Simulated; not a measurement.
# Charge state −1 of Ta_Si in SiO2 (P3_121)

How does the lattice of SiO2 (P3_121) respond to Ta_Si at charge −1, and which states lie at the filling edge? The model is a cell of 72 host atoms with 1 Si taken out and 1 Ta put in.

Calculated with an electronic-structure code; plane-wave PAW DFT, r2SCAN; relaxation and single points of a defect supercell at fixed charge in a uniform background.

**1. The structure**

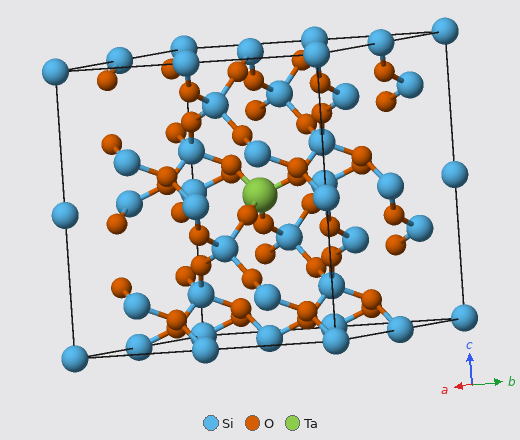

Start, viewed slightly off an axis; silicon blue, oxygen orange, tantalum green. Bonds to atoms that aren't drawn are left out. Some periodic images of atoms are drawn too.

The cell holds 72 atoms: 23 Si, 48 O and 1 Ta. Cell: a = 9.842 Å, b = 9.842 Å, c = 10.833 Å, α = 90.0°, β = 90.0°, γ = 120.0°. It derives from SiO2 (space group P3_121). Nearest the centre at fractional (0.266, 0.266, 0.500): Ta10 at 0.00 Å, O9 at 1.61 Å, O14 at 1.61 Å, O16 at 1.62 Å, O4 at 1.62 Å, Si30 at 3.06 Å, Si38 at 3.06 Å, Si12 at 3.06 Å. The cell carries charge −1.

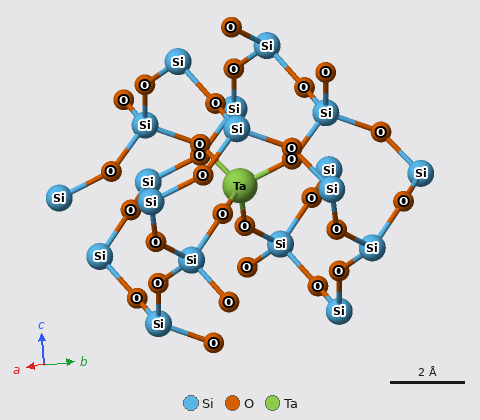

The atoms within 5 Å of the centre.

As a file:

```xyz
72
Lattice="9.8422 0.0000 0.0000 -4.9211 8.5236 0.0000 0.0000 0.0000 10.8331" Properties=species:S:1:pos:R:3 pbc="T T T"
Si    1.3066    2.2631    0.0000
Si   -1.1539    1.9987    3.6110
Si    2.3079    0.0000    1.8055
O     0.3072    1.7610    4.2497
O     0.7818    3.6474    0.6387
O    -1.0891    3.1152    2.4442
O     1.3715    1.1466    1.1668
O     3.2424    0.6144    2.9723
O     2.7678    2.5008    4.7778
Ta    1.3066    2.2631    5.4165
Si   -1.1539    1.9987    9.0276
Si    2.3079    0.0000    7.2220
O     0.3072    1.7610    9.6663
O     0.7818    3.6474    6.0552
O    -1.0891    3.1152    7.8608
O     1.3715    1.1466    6.5833
O     3.2424    0.6144    8.3889
O     2.7678    2.5008   10.1944
Si   -1.1539    6.5249    0.0000
Si   -3.6145    6.2605    3.6110
Si   -0.1527    4.2618    1.8055
O    -2.1533    6.0228    4.2497
O    -1.6787    7.9092    0.6387
O    -3.5496    7.3770    2.4442
O    -1.0891    5.4084    1.1668
O     0.7818    4.8762    2.9723
O     0.3072    6.7626    4.7778
Si   -1.1539    6.5249    5.4165
Si   -3.6145    6.2605    9.0276
Si   -0.1527    4.2618    7.2220
O    -2.1533    6.0228    9.6663
O    -1.6787    7.9092    6.0552
O    -3.5496    7.3770    7.8608
O    -1.0891    5.4084    6.5833
O     0.7818    4.8762    8.3889
O     0.3072    6.7626   10.1944
Si    6.2277    2.2631    0.0000
Si    3.7672    1.9987    3.6110
Si    7.2290    0.0000    1.8055
O     5.2283    1.7610    4.2497
O     5.7029    3.6474    0.6387
O     3.8320    3.1152    2.4442
O     6.2926    1.1466    1.1668
O     8.1635    0.6144    2.9723
O     7.6889    2.5008    4.7778
Si    6.2277    2.2631    5.4165
Si    3.7672    1.9987    9.0276
Si    7.2290    0.0000    7.2220
O     5.2283    1.7610    9.6663
O     5.7029    3.6474    6.0552
O     3.8320    3.1152    7.8608
O     6.2926    1.1466    6.5833
O     8.1635    0.6144    8.3889
O     7.6889    2.5008   10.1944
Si    3.7672    6.5249    0.0000
Si    1.3066    6.2605    3.6110
Si    4.7684    4.2618    1.8055
O     2.7678    6.0228    4.2497
O     3.2424    7.9092    0.6387
O     1.3715    7.3770    2.4442
O     3.8320    5.4084    1.1668
O     5.7029    4.8762    2.9723
O     5.2283    6.7626    4.7778
Si    3.7672    6.5249    5.4165
Si    1.3066    6.2605    9.0276
Si    4.7684    4.2618    7.2220
O     2.7678    6.0228    9.6663
O     3.2424    7.9092    6.0552
O     1.3715    7.3770    7.8608
O     3.8320    5.4084    6.5833
O     5.7029    4.8762    8.3889
O     5.2283    6.7626   10.1944
```

Known beforehand: the electronic dielectric constant, (2.49, 2.49, 2.52), and the static one, (4.64, 4.64, 4.86), computed on the host (DFPT, PBEsol, on the r2SCAN cell), and a cell off the functional's own equilibrium shifts the ionic part.

The cell's shortest repeat is 9.8 Å.

**2. Relaxation, r2SCAN**

Random displacements of about 0.05 Å break the site symmetry at the start, so that the relaxation can reach a distorted minimum if there is one. Forces are taken at one point at (¼, ¼, ¼). The cell holds 1 electron more than the neutral one, with a uniform background that keeps it neutral on the whole.

qm1.relax/input.yaml

```yaml
crystal:
  lattice:
    - [4.92110207, 0.0, 0.0]
    - [-2.46055103, 4.2617994, 0.0]
    - [0.0, 0.0, 5.41653476]
  atoms:
    - { symbol: Si, position: [0.53102872, 0.53102872, 0.0] }
    - { symbol: Si, position: [0.0, 0.46897128, 0.66666667] }
    - { symbol: Si, position: [0.46897128, 0.0, 0.33333333] }
    - { symbol: O, position: [0.26903805, 0.413213, 0.78458424] }
    - { symbol: O, position: [0.586787, 0.85582505, 0.11791757] }
    - { symbol: O, position: [0.14417495, 0.73096195, 0.4512509] }
    - { symbol: O, position: [0.413213, 0.26903805, 0.21541576] }
    - { symbol: O, position: [0.73096195, 0.14417495, 0.5487491] }
    - { symbol: O, position: [0.85582505, 0.586787, 0.88208243] }
  supercell: [2, 2, 2]
  defects: [{ substitution: { at: 9, symbol: Ta } }]
total_charge: -1
basis:
  ecutwfc: 500
  xc_grid: 2
hamiltonian:
  xc: r2scan
  pseudopotentials: { kind: paw, paw: { folder: soft_1 } }
kpoints:
  mp_grid: { grid: [1, 1, 1], shift: [0.25, 0.25, 0.25] }
scf:
  occupations: { method: fixed }
  max_iter: 100
output:
  forces: true
  charged_corrections: { epsilon: [2.49, 2.49, 2.52], static_epsilon: [4.64, 4.64, 4.86] }
relax:
  f_tol: 0.02
  max_steps: 80
  random_displacement: { amplitude: 0.05, seed: 5318 }
checkpoint:
  write: "../qm1.relax.run"
  compress: false
  write_wavefunctions: true
  write_every: 100000
```

On the command line:

```sh
> dft run input.yaml --threads 4 --pin off --max-ram 15073MiB --backend cpu --events-out ev --progress --plain --runs-dir out
```

Numbers of over 12 decimals in the logs are rounded to 6 here.

Output:

```text
[... repeated set-up lines and file paths are left out, and long positions are rounded to six places ...]
Engine: dft, aarch64-unknown-linux-gnu
Pseudopotentials: kind: paw
Pseudopotential: Si, paw, valence charge 4, recommended cutoff 500 eV (meta_gga), soft_1/Si.paw
Pseudopotential: O, paw, valence charge 6, recommended cutoff 500 eV (meta_gga), soft_1/O.paw
Pseudopotential: Ta, paw, valence charge 13, recommended cutoff 500 eV (meta_gga), soft_1/Ta.paw
Functional definition: r2SCAN
  parameter k0 = 0.174
  parameter k1 = 0.065
  parameter a1 = 4.9479
  exchange = r2scan_x(k0 = k0, k1 = k1, a1 = a1)
  correlation = r2scan_c
Crystal: 72 atoms, lattice volume = 908.797 Å³
Basis set: ecut = 500 eV, 23025 PW (Γ), exchange–correlation on 144×144×160 points (8 copies of the dense FFT grid, shifted against one another)
Bands: 269, of which v1, the nominal top of the filled ones, is band 197 counted from 1 (196 counted from 0)
Symmetry: 1 space group operations
k-points: 1
Non-local potential: Si, projectors of the file, l = 0: 2, l = 1: 2, l = 2: 1
Non-local potential: O, projectors of the file, l = 0: 2, l = 1: 2, l = 2: 1
Non-local potential: Ta, projectors of the file, l = 0: 3, l = 1: 2, l = 2: 2, l = 3: 1
PAW form: soft (Blöchl's): semilocal exchange-correlation on the pseudo side does not see the compensation charge
PAW frozen core: Si, regenerated for the run's functional (the file was generated under x = pbe(κ = 0.804, μ = 0.219515), c = pbe(β = 0.066725))
PAW frozen core: O, regenerated for the run's functional (the file was generated under x = pbe(κ = 0.804, μ = 0.219515), c = pbe(β = 0.066725))
PAW frozen core: Ta, regenerated for the run's functional (the file was generated under x = pbe(κ = 0.804, μ = 0.219515), c = pbe(β = 0.066725))
PAW one-centre angular grid: Si, 302 points (default); XC on 160 Gauss nodes
PAW one-centre angular grid: O, 302 points (default); XC on 160 Gauss nodes
PAW one-centre angular grid: Ta, 590 points (default); XC on 160 Gauss nodes
Initial density: superposition of atomic densities (chi_scale 0.1, normalization cell, long waves kept (reshape's long-wave potential 0.47 eV rms))
Initial wavefunctions: pseudopotential atomic-orbital guess
Functional: x = r2scan, c = r2scan; τ floored in thin density (d = 2e-4 eV/Å³)
SCF iter   1: F=—  HF=-52037.796901 eV  |F-HF|=—  |Δ(HF+E_count)|=         —  Δρ=1.29e-1  dr2=1.62e2  dr2_τ=1.85e1  ethr=3.10e-3  ⟨swp⟩=5.0  Hψ=880  notcnv=0  defer=67
preconditioner: auto → Resta (q_TF=auto, 2.374 Å⁻¹)  ε∞=3.0  [insulator: Δε(μ)=0.146 eV  Ē_g=14.922 eV  n_scr=212 (ndim 8)  ℏωp=21.0 eV  f_vac=0.004  ε∞_Penn≈3.0]
SCF iter   2: F=—  HF=-52000.546049 eV  |F-HF|=—  |Δ(HF+E_count)|=    3.73e1  Δρ=4.39e-2  dr2=9.63e0  dr2_τ=3.86e0  ethr=3.10e-3  ⟨swp⟩=4.0  Hψ=638  notcnv=0  defer=69
SCF iter   3: F=—  HF=-52003.547527 eV  |F-HF|=—  |Δ(HF+E_count)|=    3.00e0  Δρ=2.29e-2  dr2=2.34e0  dr2_τ=2.60e-1  ethr=2.44e-3  ⟨swp⟩=3.0  Hψ=285  notcnv=0  defer=70
SCF iter   4: F=—  HF=-52004.084469 eV  |F-HF|=—  |Δ(HF+E_count)|=   5.37e-1  Δρ=4.55e-3  dr2=1.82e-1  dr2_τ=4.02e-2  ethr=5.95e-4  ⟨swp⟩=4.0  Hψ=479  notcnv=0  defer=70
SCF iter   5: F=—  HF=-52004.063179 eV  |F-HF|=—  |Δ(HF+E_count)|=   2.13e-2  Δρ=1.20e-3  dr2=9.12e-3  dr2_τ=1.43e-3  ethr=4.62e-5  ⟨swp⟩=3.0  Hψ=402  notcnv=0  defer=70
SCF iter   6: F=—  HF=-52004.068339 eV  |F-HF|=—  |Δ(HF+E_count)|=   5.16e-3  Δρ=4.23e-4  dr2=1.35e-3  dr2_τ=1.62e-4  ethr=2.32e-6  ⟨swp⟩=2.0  Hψ=433  notcnv=0  defer=70
SCF iter   7: F=—  HF=-52004.068986 eV  |F-HF|=—  |Δ(HF+E_count)|=   6.47e-4  Δρ=1.07e-4  dr2=9.65e-5  dr2_τ=1.13e-5  ethr=3.42e-7  ⟨swp⟩=2.0  Hψ=366  notcnv=0  defer=70
SCF iter   8: F=—  HF=-52004.069016 eV  |F-HF|=—  |Δ(HF+E_count)|=   3.01e-5  Δρ=3.83e-5  dr2=1.10e-5  dr2_τ=1.33e-6  ethr=2.54e-9  ⟨swp⟩=6.0  Hψ=1000  notcnv=0
SCF iter   9: F=-52004.069018 eV  HF=-52004.069018 eV  |F-HF|=3.97e-7  |Δ(HF+E_count)|=   2.23e-6  Δρ=1.44e-5  dr2=1.66e-6  dr2_τ=1.96e-7  ethr=2.54e-9  ⟨swp⟩=5.0  Hψ=813  notcnv=0
SCF 1 converged in 9 iterations: F = -52004.069018 eV  dr2 = 1.66e-6
  greatest PAW one-centre occupation: 1.000 electrons in one spin orbital (limit 2), on the Ta atom at site 9 (counted from 0), in its partial waves of l = 0
relax step   1: F+E_penalty+E_count = -52004.06901793 eV  Δ(F+E_penalty+E_count) = +0.000e0 eV  max|allowed force component| = 1.854e1 eV/Å  Δτ_max = 0.0000 Å  (9 SCF iters, dr2 threshold 1.00e-5 eV, accepted)
[... the SCF cycles and remarks between the steps are left out from here to the last step ...]
relax step   2: F+E_penalty+E_count = -52012.50366044 eV  Δ(F+E_penalty+E_count) = -8.435e0 eV  max|allowed force component| = 5.014e0 eV/Å  Δτ_max = 0.1991 Å  (16 SCF iters, dr2 threshold 1.00e-4 eV, accepted)
relax step   3: F+E_penalty+E_count = -52015.74201363 eV  Δ(F+E_penalty+E_count) = -3.238e0 eV  max|allowed force component| = 1.605e0 eV/Å  Δτ_max = 0.1890 Å  (9 SCF iters, dr2 threshold 1.00e-4 eV, accepted)
relax step   4: F+E_penalty+E_count = -52016.85193615 eV  Δ(F+E_penalty+E_count) = -1.110e0 eV  max|allowed force component| = 1.710e0 eV/Å  Δτ_max = 0.2000 Å  (7 SCF iters, dr2 threshold 1.00e-4 eV, accepted)
relax step   5: F+E_penalty+E_count = -52017.52779072 eV  Δ(F+E_penalty+E_count) = -6.759e-1 eV  max|allowed force component| = 1.263e0 eV/Å  Δτ_max = 0.1974 Å  (7 SCF iters, dr2 threshold 1.00e-4 eV, accepted)
relax step   6: F+E_penalty+E_count = -52017.77781357 eV  Δ(F+E_penalty+E_count) = -2.500e-1 eV  max|allowed force component| = 1.538e0 eV/Å  Δτ_max = 0.2000 Å  (6 SCF iters, dr2 threshold 1.00e-4 eV, accepted)
relax step   7: F+E_penalty+E_count = -52017.96823505 eV  Δ(F+E_penalty+E_count) = -1.904e-1 eV  max|allowed force component| = 3.091e-1 eV/Å  Δτ_max = 0.0611 Å  (5 SCF iters, dr2 threshold 1.00e-4 eV, accepted)
relax step   8: F+E_penalty+E_count = -52017.96884136 eV  Δ(F+E_penalty+E_count) = -6.063e-4 eV  max|allowed force component| = 3.404e-1 eV/Å  Δτ_max = 0.2000 Å  (7 SCF iters, dr2 threshold 5.97e-6 eV, accepted)
relax step   9: F+E_penalty+E_count = -52018.04091191 eV  Δ(F+E_penalty+E_count) = -7.207e-2 eV  max|allowed force component| = 1.117e-1 eV/Å  Δτ_max = 0.1279 Å  (7 SCF iters, dr2 threshold 7.24e-6 eV, accepted)
relax step  10: F+E_penalty+E_count = -52018.04716310 eV  Δ(F+E_penalty+E_count) = -6.251e-3 eV  max|allowed force component| = 4.782e-2 eV/Å  Δτ_max = 0.0283 Å  (7 SCF iters, dr2 threshold 1.34e-6 eV, accepted)
relax step  11: F+E_penalty+E_count = -52018.04752948 eV  Δ(F+E_penalty+E_count) = -3.664e-4 eV  max|allowed force component| = 3.576e-2 eV/Å  Δτ_max = 0.0107 Å  (7 SCF iters, accepted)
SCF iter   1: F=—  HF=-52018.045728 eV  |F-HF|=—  |Δ(HF+E_count)|=         —  Δρ=4.37e-4  dr2=1.39e-3  dr2_τ=1.01e-2  ethr=1.93e-6  ⟨swp⟩=5.0  Hψ=536  notcnv=0  defer=70
SCF iter   2: F=—  HF=-52018.046976 eV  |F-HF|=—  |Δ(HF+E_count)|=   1.25e-3  Δρ=2.33e-4  dr2=2.78e-4  dr2_τ=2.17e-5  ethr=3.53e-7  ⟨swp⟩=2.0  Hψ=476  notcnv=0  defer=70
SCF iter   3: F=—  HF=-52018.046980 eV  |F-HF|=—  |Δ(HF+E_count)|=   4.44e-6  Δρ=6.59e-5  dr2=2.62e-5  dr2_τ=5.29e-6  ethr=7.04e-8  ⟨swp⟩=2.0  Hψ=401  notcnv=0  defer=65
SCF iter   4: F=—  HF=-52018.047757 eV  |F-HF|=—  |Δ(HF+E_count)|=   7.77e-4  Δρ=2.10e-5  dr2=2.46e-6  dr2_τ=3.49e-7  ethr=6.64e-9  ⟨swp⟩=2.0  Hψ=399  notcnv=0  defer=64
SCF iter   5: F=—  HF=-52018.047758 eV  |F-HF|=—  |Δ(HF+E_count)|=   7.65e-7  Δρ=8.37e-6  dr2=4.68e-7  dr2_τ=5.26e-8  ethr=6.24e-10  ⟨swp⟩=2.0  Hψ=356  notcnv=0  defer=64
SCF iter   6: F=-52018.047758 eV  HF=-52018.047758 eV  |F-HF|=1.89e-8  |Δ(HF+E_count)|=   1.64e-7  Δρ=3.27e-6  dr2=7.62e-8  dr2_τ=7.70e-9  ethr=2.54e-11  ⟨swp⟩=5.0  Hψ=945  notcnv=0
SCF 12 converged in 6 iterations: F = -52018.047758 eV  dr2 = 7.62e-8
relax step  12: F+E_penalty+E_count = -52018.04775769 eV  Δ(F+E_penalty+E_count) = -2.282e-4 eV  max|allowed force component| = 5.694e-3 eV/Å  Δτ_max = 0.0063 Å  (6 SCF iters, accepted)
NSCF: frozen V_eff on 1 k-points
the band table was solved once a step of the walk had ended and its energy, with any forces and stress, was formed, with the checks that follow a solve (1426 applications of the Hamiltonian). They found nothing against the state; [...]
iter 1 solved again at ethr=1.93e-11 eV; its pass at ethr=3.10e-3 eV (dr2=7.61e-8 eV) is discarded
SCF iter   1: F=—  HF=-52018.047758 eV  |F-HF|=—  |Δ(HF+E_count)|=         —  Δρ=3.27e-6  dr2=7.61e-8  dr2_τ=7.70e-9  ethr=1.93e-11  ⟨swp⟩=1.0  Hψ=749  notcnv=0
SCF iter   2: F=-52018.047758 eV  HF=-52018.047758 eV  |F-HF|=9.15e-9  |Δ(HF+E_count)|=  3.35e-10  Δρ=1.13e-6  dr2=1.38e-8  dr2_τ=1.60e-9  ethr=1.93e-11  ⟨swp⟩=4.0  Hψ=798  notcnv=0
SCF 13 converged in 2 iterations: F = -52018.047758 eV  dr2 = 1.38e-8
NSCF: frozen V_eff on 1 k-points
the band table was solved once a step of the walk had ended and its energy, with any forces and stress, was formed, with the checks that follow a solve (929 applications of the Hamiltonian). They found nothing against the state; [...]
SCF converged after 2 iterations
Free energy (F): -52018.047758 eV
Harris-Foulkes:  -52018.047758 eV  (|F-HF|=9.15e-9)
Internal energy: -52018.047758 eV  (E = F + TS)
E sigma→0 (E₀):  -52018.047758 eV
Fermi energy:    7.193073 eV
--- Per-component energies (eV) ---
  E_band       = -2116.663205
  E_kinetic    = 9760.303864
  E_local      = -24386.671984  (includes V_loc(G=0)·N_el)
  E_nonlocal   = 2964.522422
  E_hartree    = 8979.735109
  E_xc         = -4982.095242
  E_vxc        = -6441.500976  (∫ρ·V_xc dr)
  E_paw        = -28218.820694  (= ΣΔE_a)
  E_vpaw       = -2372.424518  (= ΣTr[D̂ρ^β])
  E_aug_tail   = 0.013723  (compensation charges beyond the density's cutoff)
  E_vtau       = 399.624601  (kinetic-family band-sum trace: ∫τ·v_τ [+ j·A + Jᵃ·Aᵃ] dr)
  E_ewald      = -16130.987282
  E_core_change = -4.047673  (= ΣΔE_core)
  E_smearing   = -0.000000  (= −TS)
  E_closure    = -0.000000  (closes the sum)
  E_deformation_potential = -12.112545  (in the stress; not in F)
  Σ components = -52018.047758   (vs F -52018.047758, Δ=0.00e0)
--- Forces (eV/Å), atoms counted from 1 ---
  atom   1  Si    -0.00037198     0.00031957     0.00161670
  atom   2  Si    -0.00459188    -0.00077703    -0.00081598
  [... 1 atom left out ...]
  atom   4  O      0.00283898    -0.00055551     0.00246951
  [... 4 atoms left out ...]
  atom   9  O      0.00111625     0.00048493    -0.00101430
  atom  10  Ta     0.00171652     0.00257338     0.00051682
  [... 1 atom left out ...]
  atom  12  Si    -0.00003363    -0.00567004     0.00262284
  [... 1 atom left out ...]
  atom  14  O     -0.00122913    -0.00088340     0.00012178
  [... 1 atom left out ...]
  atom  16  O     -0.00238975    -0.00278415    -0.00040265
  [... 13 atoms left out ...]
  atom  30  Si    -0.00232786     0.00313756     0.00111486
  [... 1 atom left out ...]
  atom  32  O     -0.00080217     0.00360557     0.00194171
  [... 5 atoms left out ...]
  atom  38  Si     0.00098682     0.00085875    -0.00348015
  [... 34 atoms left out ...]
  max |Σ_I F_I| component: 2.51e-3 eV/Å
--- Charged-cell corrections in eV (Makov–Payne, q = -1.000 e, ε = [4.640, 4.640, 4.860]) ---
  F (periodic)     = -52018.047758  (uncorrected; the corrections below are reported, never added to it)
  E_corr1          = +0.447975  (monopole, q²α_M/2ε̄L, of the cell on which ε is isotropic)
  F Makov-Payne    = -52017.599783  (F + E_corr1; no measured alignment; for a localised charge, not one spread in a band: unchecked)
  no potential alignment in this run, which stands beside a crystal: run the host's input off dft write-host-input, and read the two finished runs by dft place-levels (neither reads a slab, a wire or a sheet, whose cell leaves a vacuum)
--- Band table (eV) ---
  k-point 0: bands = ["-63.8315", "-30.1272", "-30.0900", "-29.3084", [... 261 left out ...] "15.0292", "15.0665", "15.1365", "15.1932"]
--- Relaxed structure (12 steps of the walk, 12 accepted, 0 SCFs on fresh bases) ---
  F+E_penalty+E_count = -52018.04775769 eV   max|allowed force component| = 5.694e-3 eV/Å
  atoms:
    - { symbol: Si, position: [0.268203, 0.268400, -0.000401] }
    - { symbol: Si, position: [0.000395, 0.221561, 0.333635] }
    [... 1 atom left out ...]
    - { symbol: O, position: [0.114289, 0.155114, 0.372922] }
    [... 4 atoms left out ...]
    - { symbol: O, position: [0.450361, 0.353055, 0.391834] }
    - { symbol: Ta, position: [0.270100, 0.270392, 0.499599] }
    [... 1 atom left out ...]
    - { symbol: Si, position: [0.221218, 0.000596, 0.665558] }
    [... 1 atom left out ...]
    - { symbol: O, position: [0.352804, 0.450629, 0.607426] }
    [... 1 atom left out ...]
    - { symbol: O, position: [0.154906, 0.114610, 0.626310] }
    [... 13 atoms left out ...]
    - { symbol: Si, position: [0.246410, 0.507549, 0.677186] }
    [... 1 atom left out ...]
    - { symbol: O, position: [0.279819, 0.923676, 0.559652] }
    [... 5 atoms left out ...]
    - { symbol: Si, position: [0.507278, 0.246643, 0.322097] }
    [... 34 atoms left out ...]
```

The job ended after 3.9 min (4 threads of Arm Neoverse V1, shared host; peak memory 2.2 GiB).

The steps of the relaxation:

```tsv
step	energy less that of the first step (eV)	largest force component (eV/Å)
1	0.0000	18.5442
2	-8.4346	5.0144
3	-11.6730	1.6050
4	-12.7829	1.7102
5	-13.4588	1.2626
6	-13.7088	1.5377
7	-13.8992	0.3091
8	-13.8998	0.3404
9	-13.9719	0.1117
10	-13.9781	0.0478
11	-13.9785	0.0358
12	-13.9787	0.0057
```

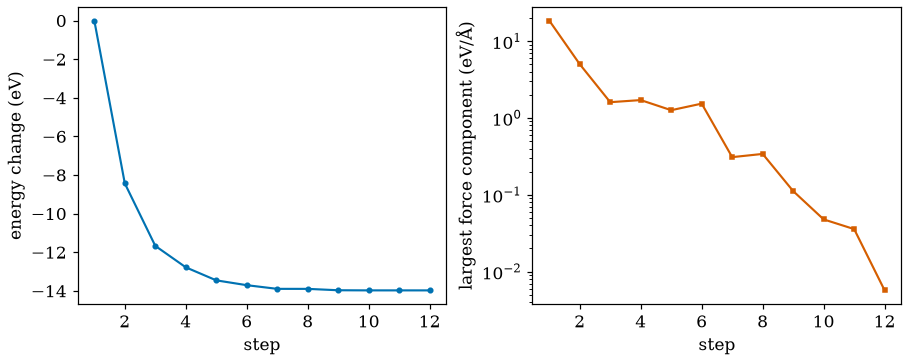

Energy and largest force along the relaxation.

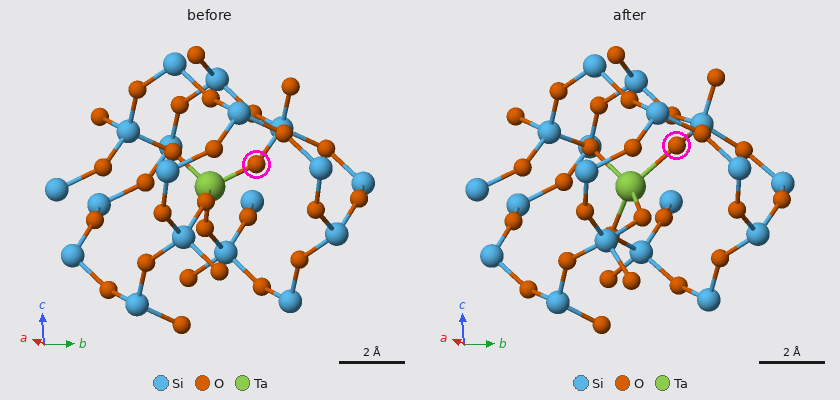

Before and after: the atoms that start within 5 Å of the centre. O14, which moves most, is ringed if it is among them.

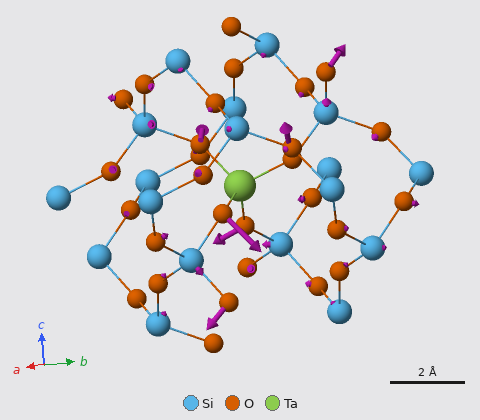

Displacements in the relaxation from the typed sites near the centre, exaggerated, the mean shift taken out; the longest in the cell stands for 0.74 Å.

The atoms that moved most (Å, from the sites as typed, ahead of the random displacement, the mean shift of all atoms taken out):

```tsv
atom	dx	dy	dz	length
O14	0.473	0.190	0.529	0.735
O9	-0.072	0.505	-0.529	0.735
O4	0.055	-0.442	-0.206	0.491
O16	-0.410	-0.173	0.206	0.491
O35	-0.293	0.131	0.309	0.445
O42	0.259	-0.188	-0.308	0.445
O36	0.014	0.176	0.149	0.231
O41	0.144	0.100	-0.149	0.230
```

The largest force component ends at 0.0057 eV/Å, within the tolerance of 0.02 eV/Å. The energy fell by 13.98 eV, counted from the randomly displaced start.

Neighbours of Ta10 at the end:

```tsv
atom	distance (Å)
O9	1.931
O14	1.931
O16	1.945
O4	1.945
Si2	3.039
Si12	3.039
Si38	3.122
Si30	3.122
```

(Continued in part 2 of 2.)

[Logs are printed without paths, hosts, clocks, repeated set-up lines and the standing remarks that a program may print on its own settings, such as how far it seeks lower states.]

[Hosts, paths, dates, database ids (printed as entryN), source tags and the programs' standing remarks are cut or masked in the printed files.]

[A defect's name tells the site on which it was built; relaxed atoms can leave that site.]

[For some hosts the program warned that the k-mesh of the response run may be too coarse for force constants and the static dielectric constant; such warnings are not shown here.]
